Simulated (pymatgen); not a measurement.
# FeO₂ seen with X-rays and with neutrons

FeO₂, tetragonal, space group P4₂/mnm (No. 136), with a = 4.609 Å and c = 2.977 Å (computed by DFT). The two patterns below are simulations from the same structure, for X-rays of 0.5731 Å and neutrons of 1.1545 Å (without magnetic scattering). The axis d doesn’t depend on the wavelength, so lines of the same planes stand at the same place.

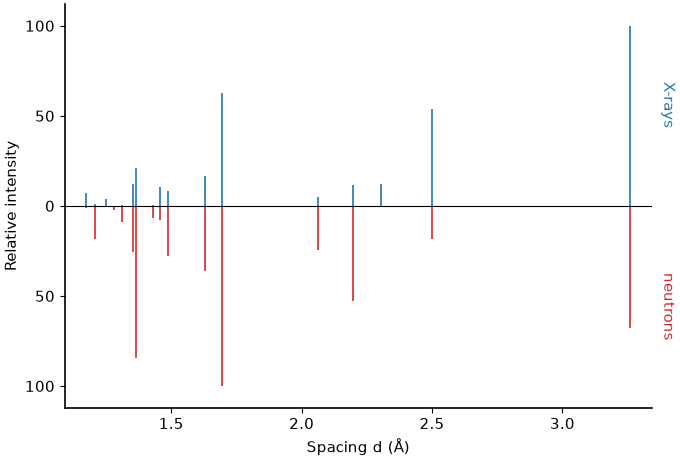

In the range that both cover, (110) (d = 3.259 Å) is the strongest line with X-rays and (211) (d = 1.695 Å) with neutrons. (301) goes from 21 % with X-rays to 85 % with neutrons. (101) goes from 54 % with X-rays to 18 % with neutrons. X-rays scatter from electrons, so Fe with 26 of them outweighs O with 8, and the atoms' scattering falls off towards small d. Neutrons scatter from nuclei, without such a fall-off, and with scattering lengths that have nothing to do with the number of electrons: 9.4 fm for Fe and 5.8 fm for O. The X-ray pattern was computed with B factors of 0.7 to 1.4 Å², the neutron pattern with the atoms at rest. Both patterns are scaled to their strongest line in the range shown; lines under about 0.5 % are missing. Whether FeO₂ takes this structure at room conditions isn't tested here.

Run times and hardware (pymatgen, FeO2), all on 1 thread of Arm Neoverse N1, shared host:

| run | wall time |
| --- | --- |
| X-ray powder pattern | 1.9 s |
| neutron powder pattern | 1.9 s |
